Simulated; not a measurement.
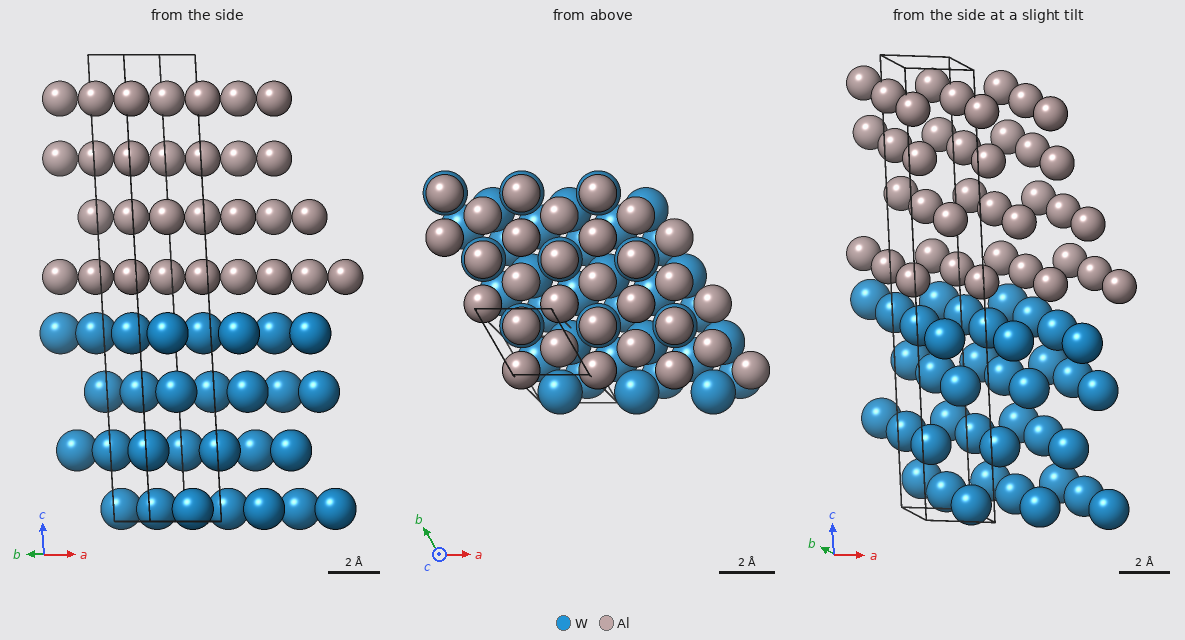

A spheres-only picture of a periodic stack of two materials, seen from the side, from above and from the side at a slight tilt; the box is the simulation cell in a reduced setting, and 3×3 cells are drawn in the plane (a layer on the cell's face shows at both ends).

What are the two materials, and along which planes are they stacked?

W (1 1 1) (Fm-3m, 4 atoms) and Al (1 1 1) (Fm-3m, 4 atoms).

Give the in-plane cell and the period of the stack.

The in-plane vectors are 2.83 and 2.83 Å long, those of W, to which Al is strained; the stack repeats after 18.5 Å.

The atoms and the stacking vector were relaxed with DFT PBEsol, scalar-relativistic, plane waves, PAW, the in-plane cell held. The two parents, named as they started, are listed structures, not always the stable forms, and thin layers can change their stacking on relaxation.

Run time: the PBEsol cell relaxation behind this (8 atoms in its input) took 6.6 min on one thread (processor not recorded). The program was a development build.
